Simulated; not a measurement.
# Magnetic order in a calculation of ZrMnF₆

ZrMnF₆ in the cubic space group Fm3̄m. Collinear spins, LDA+U. Red arrows stand for moments up, blue ones for moments down; the arrows' direction in space is only a way to draw them. Other atoms are drawn small. Thin lines mark a cell that repeats in the calculation.

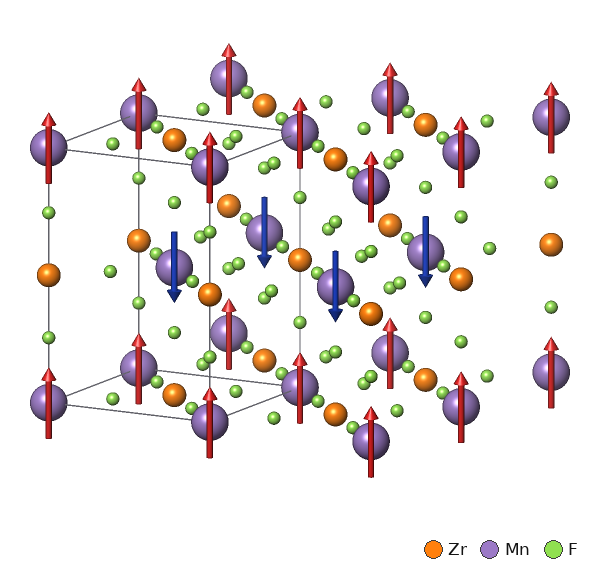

The Mn atoms carry 4.21 μB each, as the program attributes them to the atoms. Counted once each, as many moments point up as down, so the order is antiferromagnetic; the picture shows some atoms more than once. Seen from any one Mn atom, of the 12 Mn at 5.82 Å, 4 are parallel and 8 antiparallel. Whether this order is the lowest in energy takes runs of other orders to tell.

Cost of the run (SCF, LDA+U, spin-polarised, ZrMnF6, 16 atoms, k-mesh 6×3×6, cutoff 420 eV): 19 s of wall time on 4 threads of Intel Xeon Platinum 8259CL at 2.50GHz (Skylake/Cascade Lake), shared host.
